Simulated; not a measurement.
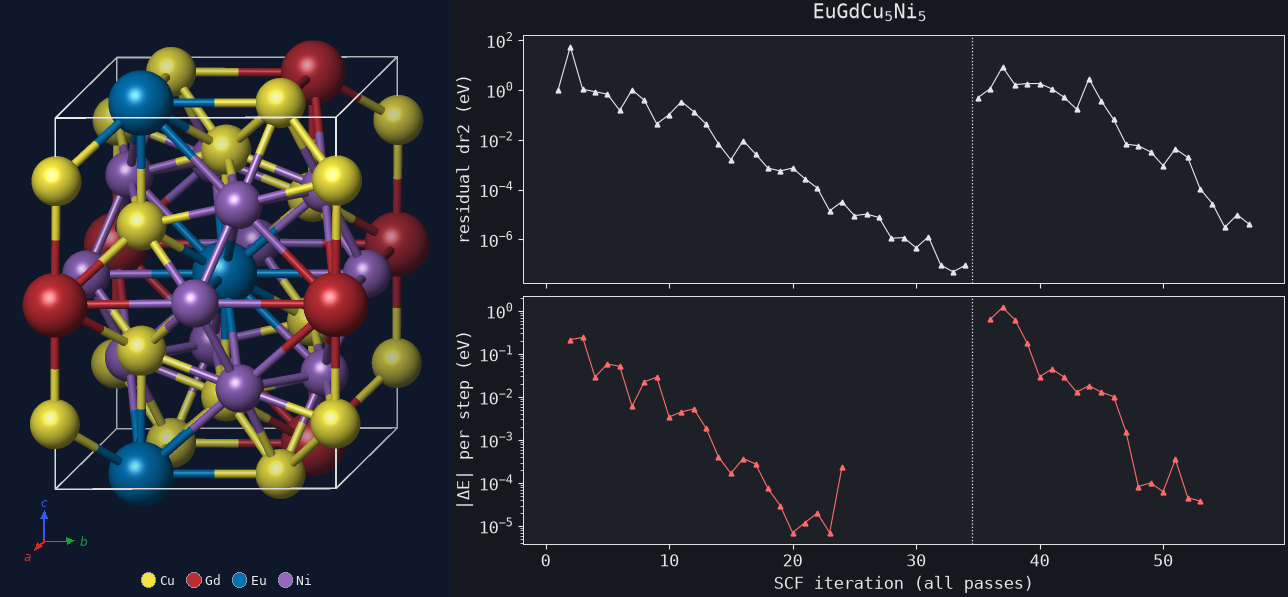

Beside the plot: the structure.

The plot shows the SCF iterations of a calculation: density residual dr2, step-to-step change of the Harris–Foulkes energy. Each stretch between dotted lines is the SCF of one geometry step of a relaxation. The run starts from the density of an earlier run. Energy differences below 3 × 10⁻⁶ eV aren't drawn. dr2 is the charge part; the magnetisation has a residual of its own.

EuGdCu5Ni5 (24 atoms in the cell); the program, DFT PBEsol, scalar-relativistic, plane waves, PAW; cutoff 420 eV, 4×4×4 k-mesh, Gaussian smearing of 0.05 eV, collinear spins.

Did the calculation converge?

It was still iterating, at step 57, when the time limit ended it. There are 2 passes, of 34 and 23 iterations. In pass 2 (steps counted along the axis), the residual first shoots up to about 9 at step 37. It then comes down slowly and unevenly, and has reached only 4 × 10⁻⁶ when the run stops.

The PBEsol cell relaxation behind this (24 atoms in its input) was stopped at its time limit after 13 min of wall time on 8 threads of Arm Neoverse V2, with a peak memory of 6.7 GiB. The host was shared, and the program was a development build.
